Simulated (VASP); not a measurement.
## Dielectric calculation, with input and output: In$_{2}$Si$_{2}$O$_{7}$ (part 1 of 2)

System: In$_{2}$Si$_{2}$O$_{7}$ (C2/m, 11 atoms in the cell).
Method: Kohn-Sham DFT of a periodic cell, PBE, VASP PAW PBE potentials, recommended, no spin polarisation (VASP 6.6.1).

The structure derives from an entry of the Crystallography Open Database. It belongs to a series of runs on one base structure; here: grid = ENCUT=280 k=4x4x4 EDIFF=1e-08 PREC=Accurate LREAL=False SIGMA=0.01.

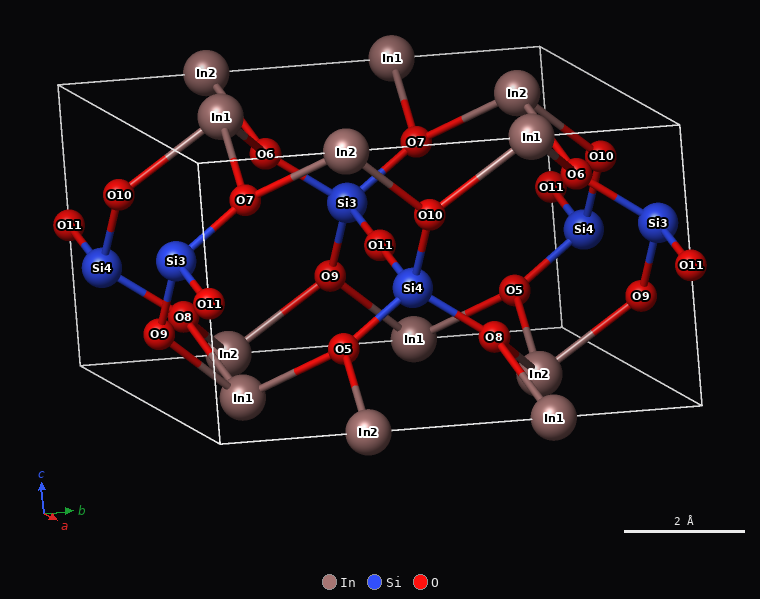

The structure (ball-and-stick view of the cell 2 times as large as that of the calculation, set on its symmetry axes, seen slightly off an axis; atoms are numbered from 1 in the order of the input).

### INCAR
```
SYSTEM = In2Si2O7
ALGO = Normal ; EDIFF = 1E-8
ENCUT = 280 ; GGA = PE
ISIF = 2 ; ISMEAR = 0
LASPH = .True. ; LCHARG = .False.
LEPSILON = .True. ; LREAL = .False.
LWAVE = .False. ; NELM = 100
PREC = Accurate ; SIGMA = 0.01
```

### KPOINTS
```
k-points
0
Gamma
  4 4 4
  0 0 0
```

### POSCAR
```
In2Si2O7
1.0
    3.3130000000     -4.3020000000      0.0000000000
    3.3130000000      4.3020000000      0.0000000000
   -1.0540412082      0.0000000000      4.5874661995
In Si O
2 2 7
Direct
    0.3077100000      0.6922900000      0.0000000000
    0.6922900000      0.3077100000      0.0000000000
    0.7797000000      0.7797000000      0.5899000000
    0.2203000000      0.2203000000      0.4101000000
    0.3912000000      0.0784000000      0.2183000000
    0.9216000000      0.6088000000      0.7817000000
    0.6088000000      0.9216000000      0.7817000000
    0.0784000000      0.3912000000      0.2183000000
    0.6098000000      0.6098000000      0.2823000000
    0.3902000000      0.3902000000      0.7177000000
    0.0000000000      0.0000000000      0.5000000000
```

Hardware: 1 thread of Intel Xeon (Granite Rapids), 64 GiB of memory available, shared host.

Run as:
```bash
cat potpaw_PBE.64/In_d/POTCAR potpaw_PBE.64/Si/POTCAR potpaw_PBE.64/O/POTCAR > POTCAR
mpirun -np 1 vasp_std > vasp.out
```

### OSZICAR
```
N       E                     dE             d eps       ncg     rms          rms(c)
DAV:   1     0.734930119172E+03    0.73493E+03   -0.26273E+04  2197   0.133E+03
DAV:   2     0.144712732613E+02   -0.72046E+03   -0.69588E+03  2522   0.415E+02
DAV:   3    -0.799533378050E+02   -0.94425E+02   -0.93335E+02  2411   0.174E+02
DAV:   4    -0.849144205040E+02   -0.49611E+01   -0.49299E+01  2824   0.419E+01
DAV:   5    -0.850737294570E+02   -0.15931E+00   -0.15913E+00  2760   0.703E+00    0.238E+01
DAV:   6    -0.766367595738E+02    0.84370E+01   -0.26634E+01  3489   0.559E+01    0.155E+01
DAV:   7    -0.764984060946E+02    0.13835E+00   -0.28726E+00  2832   0.921E+00    0.539E+00
DAV:   8    -0.764318600010E+02    0.66546E-01   -0.20553E-01  2771   0.276E+00    0.269E+00
DAV:   9    -0.764223713791E+02    0.94886E-02   -0.47484E-02  3112   0.208E+00    0.479E-01
DAV:  10    -0.764236865960E+02   -0.13152E-02   -0.74683E-03  2918   0.675E-01    0.476E-01
[... 155 further cycles ...]
RMM:  16    -0.857618432326E+00   -0.60814E-05   -0.95234E-07  4053   0.133E-03    0.205E-03
RMM:  17    -0.857617013064E+00    0.14193E-05   -0.12188E-07  4103   0.644E-04    0.435E-03
RMM:  18    -0.857609431048E+00    0.75820E-05    0.91902E-07  4130   0.737E-04    0.450E-03
RMM:  19    -0.857607266306E+00    0.21647E-05    0.16477E-06  4568   0.820E-04    0.164E-04
RMM:  20    -0.857607609522E+00   -0.34322E-06    0.11760E-06  3938   0.467E-04    0.173E-04
RMM:  21    -0.857607712183E+00   -0.10266E-06    0.48657E-07  3839   0.422E-04    0.261E-04
RMM:  22    -0.857607784344E+00   -0.72160E-07    0.82173E-07  3394   0.401E-04    0.375E-05
RMM:  23    -0.857607838771E+00   -0.54428E-07    0.70307E-07  3258   0.393E-04    0.282E-05
RMM:  24    -0.857607782620E+00    0.56151E-07    0.87523E-07  3207   0.390E-04    0.218E-05
RMM:  25    -0.857607765852E+00    0.16768E-07    0.81580E-07  3178   0.388E-04    0.156E-06
```

### Parts of OUTCAR
```
SYSTEM = In2Si2O7
   EDIFF = 1E-8
   ENCUT = 280
   GGA = PE
   ISIF = 2
   ISMEAR = 0
   LASPH = .True.
   LEPSILON = .True.
   LREAL = .False.
   NELM = 100
   PREC = Accurate

 Found     24 irreducible k-points:

 Following reciprocal coordinates:
            Coordinates               Weight
  0.000000  0.000000  0.000000      1.000000
  0.250000  0.000000  0.000000      4.000000
  0.500000  0.000000  0.000000      2.000000
  0.250000  0.250000  0.000000      2.000000
  0.500000  0.250000 -0.000000      4.000000
 -0.250000  0.250000  0.000000      2.000000
   k-points           NKPTS =     24   k-points in BZ     NKDIM =     24   number of bands    NBANDS=     45
   number of dos      NEDOS =    301   number of ions     NIONS =     11
   total plane-waves  NPLWV =  25200
   dimension x,y,z NGX =    30 NGY =   30 NGZ =   28
   dimension x,y,z NGXF=    60 NGYF=   60 NGZF=   56
   ions per type =               2   2   7
   NGX,Y,Z   is equivalent  to a cutoff of   9.19,  9.19,  9.89 a.u.
   NGXF,Y,Z  is equivalent  to a cutoff of  18.37, 18.37, 19.78 a.u.
 SYSTEM =  In2Si2O7
   PREC   = accura    normal or accurate (medium, high low for compatibility)
   ISTART =      0    job   : 0-new  1-cont  2-samecut
   ICHARG =      2    charge: 1-file 2-atom 10-const
   ISPIN  =      1    spin polarized calculation?
   LNONCOLLINEAR =      F non collinear calculations
   LSORBIT =      F    spin-orbit coupling
   LASPH  =      T    aspherical Exc in radial PAW
   ENCUT  =  280.0 eV  20.58 Ry    4.54 a.u.   7.41  7.41  6.42*2*pi/ulx,y,z
   NELM   =    100;   NELMIN=  2; NELMDL= -5     # of ELM steps
   EDIFF  = 0.1E-07   stopping-criterion for ELM
   LREAL  =      F    real-space projection
   EDIFFG = 0.1E-06   stopping-criterion for IOM
   NSW    =      0    number of steps for IOM
   IBRION =     -1    ionic relax: 0-MD 1-quasi-New 2-CG
   NFREE  =      0    steps in history (QN), initial steepest desc. (CG)
   ISIF   =      2    stress and relaxation
   ISYM   =      2    0-nonsym 1-usesym 2-fastsym
   POTIM  = 0.5000    time-step for ionic-motion
   TEBEG  =    0.0;   TEEND  =   0.0 temperature during run
   PSTRESS=    0.0 pullay stress
   NELECT =      76.0000    total number of electrons
   NUPDOWN=      -1.0000    fix difference up-down
   EMIN   =  10.00;   EMAX   =-10.00  energy-range for DOS
   EFERMI =   0.00;   METHOD = LEGACY
   ISMEAR =     0;   SIGMA  =   0.01  broadening in eV -4-tet -1-fermi 0-gaus
   EFERMI_NEDOS =   21; number of points for ismear=-14 and -15
   IALGO  =     38    algorithm
   IMIX   =      4    mixing-type and parameters
     AMIX     =   0.40;   BMIX     =  1.00
     AMIX_MAG =   1.60;   BMIX_MAG =  1.00
  volume/ion in A,a.u.               =      11.89        80.22
  Fermi-wavevector in a.u.,A,eV,Ry     =   1.366201  2.581745 25.395328  1.866504
  Thomas-Fermi vector in A             =   2.492362
   LORBIT       =      0    0 simple, 1 ext, 2 COOP (PROOUT), +10 PAW based schemes
   GGA     = PE    functional components
   LHFCALC =     F    Hartree Fock is set to
   AEXX    =    0.0000 exact exchange contribution
   IVDW    =     0    specifies the selected vdW correction
   LEPSILON=     T    determine dielectric tensor
   LRPA    =     F    only Hartree local field effects (RPA)
 non-spin polarized calculation
 Gauss-broadening in eV      SIGMA  =   0.01
  energy-cutoff  :      280.00
  volume of cell :      130.77
 maximum number of plane-waves:      1406
 NGX is ok and might be reduce to    30
   NGX = 15   NGY = 15   NGZ = 13

--------------------------------------- Ionic step        1  -------------------------------------------

 number of electron      75.9999986 magnetization

 E-fermi :   4.0552     XC(G=0): -10.5118     alpha+bet :-12.8465

 val. band max:        3.9702097605   @ k =   0.5000   0.5000   0.5000
 cond. band min:       7.0272198769   @ k =   0.0000   0.0000   0.0000
 fundamental gap:      3.0570101164
 Fermi energy:         4.0551653272

 k-point     1 :       0.0000    0.0000    0.0000
  band No.  band energies     occupation
      1     -15.2580      2.00000
      2     -13.9606      2.00000
      3     -13.7440      2.00000
      4     -13.3736      2.00000
      5     -13.2592      2.00000
      6     -13.1887      2.00000
      7     -13.1446      2.00000
      8      -8.1779      2.00000
      9      -8.0354      2.00000
     10      -8.0300      2.00000
     11      -8.0245      2.00000
     12      -7.9853      2.00000
     13      -7.9692      2.00000
     14      -7.9234      2.00000
     15      -7.8744      2.00000
     16      -7.8658      2.00000
     17      -7.7071      2.00000
     18      -3.3717      2.00000
     19      -2.9214      2.00000
     20      -1.4582      2.00000
     21      -0.5087      2.00000
     22      -0.4621      2.00000
     23      -0.0414      2.00000
     24       0.4540      2.00000
     25       0.4700      2.00000
     26       1.1025      2.00000
     27       1.2685      2.00000
     28       1.2870      2.00000
     29       2.0761      2.00000
     30       2.1016      2.00000
     31       2.4281      2.00000
     32       2.7177      2.00000
     33       2.7998      2.00000
     34       2.9861      2.00000
     35       3.1814      2.00000
     36       3.4579      2.00000
     37       3.5861      2.00000
     38       3.9454      2.00000
     39       7.0272      0.00000
     40      10.6046      0.00000
     41      12.0122      0.00000
     42      12.6000      0.00000
     43      12.6975      0.00000
     44      14.4849      0.00000
     45      14.5654      0.00000

 k-point     2 :       0.2500    0.0000    0.0000
  band No.  band energies     occupation
      1     -15.1321      2.00000
      2     -14.2733      2.00000
      3     -13.5359      2.00000
      4     -13.3976      2.00000
      5     -13.2894      2.00000
      6     -13.1720      2.00000
      7     -13.1590      2.00000
      8      -8.1705      2.00000
      9      -8.1159      2.00000
     10      -8.0582      2.00000
     11      -8.0302      2.00000
     12      -8.0184      2.00000
     13      -7.9232      2.00000
     14      -7.8946      2.00000
     15      -7.8519      2.00000
     16      -7.7760      2.00000
     17      -7.6918      2.00000
     18      -3.7099      2.00000
     19      -2.4720      2.00000
     20      -1.4030      2.00000
     21      -0.5440      2.00000
     22      -0.4963      2.00000
     23      -0.1715      2.00000
     24       0.3917      2.00000
     25       0.5067      2.00000
     26       1.1266      2.00000
     27       1.4131      2.00000
     28       1.5379      2.00000
     29       1.7384      2.00000
     30       1.8548      2.00000
     31       2.2543      2.00000
     32       2.6931      2.00000
     33       2.7415      2.00000
     34       3.2625      2.00000
     35       3.2782      2.00000
     36       3.3954      2.00000
     37       3.5358      2.00000
     38       3.8571      2.00000
     39       7.8611      0.00000
     40      10.3278      0.00000
     41      12.0360      0.00000
     42      12.5350      0.00000
     43      12.9586      0.00000
     44      13.5631      0.00000
     45      14.3997      0.00000

 k-point     3 :       0.5000    0.0000    0.0000
  band No.  band energies     occupation
      1     -14.9198      2.00000
      2     -14.5734      2.00000
      3     -13.5288      2.00000
      4     -13.3197      2.00000
      5     -13.2789      2.00000
      6     -13.2062      2.00000
      7     -13.1565      2.00000
      8      -8.1888      2.00000
      9      -8.1159      2.00000
     10      -8.0777      2.00000
     11      -8.0539      2.00000
     12      -8.0290      2.00000
     13      -7.9067      2.00000
     14      -7.8730      2.00000
     15      -7.8434      2.00000
     16      -7.7399      2.00000
     17      -7.6415      2.00000
     18      -3.9030      2.00000
     19      -2.0987      2.00000
     20      -1.4058      2.00000
     21      -0.5911      2.00000
     22      -0.2483      2.00000
     23      -0.2307      2.00000
     24       0.3129      2.00000
     25       0.3183      2.00000
     26       0.7613      2.00000
     27       1.1661      2.00000
     28       1.5733      2.00000
     29       1.9862      2.00000
     30       2.1016      2.00000
     31       2.4568      2.00000
     32       2.6406      2.00000
     33       2.7317      2.00000
     34       2.7700      2.00000
     35       3.3391      2.00000
     36       3.4273      2.00000
     37       3.6231      2.00000
     38       3.8364      2.00000
     39       9.1903      0.00000
     40       9.5033      0.00000
     41      11.8130      0.00000
     42      12.8188      0.00000
     43      12.8995      0.00000
     44      13.7751      0.00000
     45      14.0309      0.00000

 k-point     4 :       0.2500    0.2500    0.0000
  band No.  band energies     occupation
      1     -14.9407      2.00000
      2     -14.5403      2.00000
      3     -13.4805      2.00000
      4     -13.3883      2.00000
      5     -13.3347      2.00000
      6     -13.2117      2.00000
      7     -13.0954      2.00000
      8      -8.1537      2.00000
      9      -8.1429      2.00000
     10      -8.0998      2.00000
     11      -8.0414      2.00000
     12      -7.9762      2.00000
     13      -7.9424      2.00000
     14      -7.8825      2.00000
     15      -7.8457      2.00000
     16      -7.7243      2.00000
     17      -7.6587      2.00000
     18      -3.9470      2.00000
     19      -1.9408      2.00000
     20      -1.2649      2.00000
     21      -0.9755      2.00000
     22      -0.3094      2.00000
     23      -0.0345      2.00000
     24       0.2139      2.00000
     25       0.4609      2.00000
     26       0.6890      2.00000
     27       1.3518      2.00000
     28       1.4978      2.00000
     29       1.6438      2.00000
     30       1.9909      2.00000
     31       2.1603      2.00000
     32       2.6817      2.00000
     33       2.8793      2.00000
     34       3.3123      2.00000
     35       3.4144      2.00000
     36       3.5135      2.00000
     37       3.5233      2.00000
     38       3.7361      2.00000
     39       8.6838      0.00000
     40      10.0409      0.00000
     41      11.8458      0.00000
     42      12.3986      0.00000
     43      13.0703      0.00000
     44      13.1385      0.00000
     45      14.5547      0.00000
```

Time and hardware: the VASP run behind this (11 atoms in its input) took 6.9 min (wall time) on one MPI rank of Intel Xeon 6975P-C (Granite Rapids). The machine was shared, so the time is rough.
